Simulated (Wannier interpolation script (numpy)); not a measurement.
# ZrCu: spin Hall effect against filling

ZrCu in the cubic space group Pm3̄m; a = 3.253 Å. LDA with spin–orbit coupling in the unnamed code, Wannier interpolation from 4 × 4 × 4 to 76 × 76 × 76 k-points, with Fermi occupations at 300 K. In σ^z_xy the upper letter is the direction of the spin, the lower ones those of current and field. The unit, (ħ/e) S/cm, gives half the numbers of ħ/2e. In this cubic crystal one number holds for every such set of perpendicular axes, up to the sign.

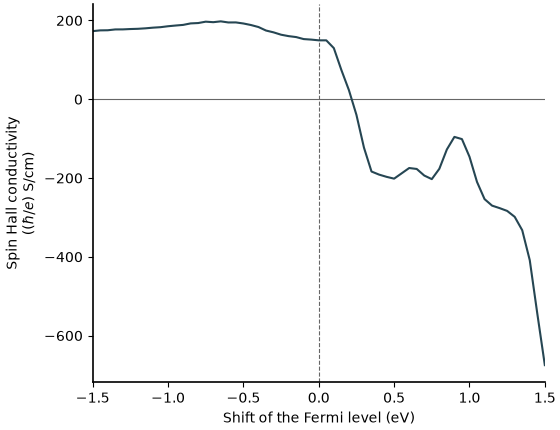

At the Fermi level the spin Hall conductivity is 150 (ħ/e) S/cm. Within 0.1 eV to either side it lies between 130 and 153 (ħ/e) S/cm. The sign changes at about +0.20 eV. The curve lies farthest from zero at +1.50 eV, the edge of the range, with −675 (ħ/e) S/cm. Other potentials or Wannier functions can move such values by a tenth or more. Small kinks in the curve can come from the finite mesh. The bands are held fixed while the Fermi level moves. Only the intrinsic part is computed, which comes from the bands of the perfect crystal; scattering at impurities adds to it in experiment. Whether ZrCu has this structure at room temperature isn't tested here.

Measured cost: 30 s on 4 threads of Intel Xeon Platinum 8488C (Sapphire Rapids), shared host (Wannier interpolation script, sums over meshes up to 76×76×76, LDA, spin-orbit, ZrCu, 2 atoms, k-mesh 4×4×4, cutoff 420 eV). The earlier runs whose files it reads are not counted.
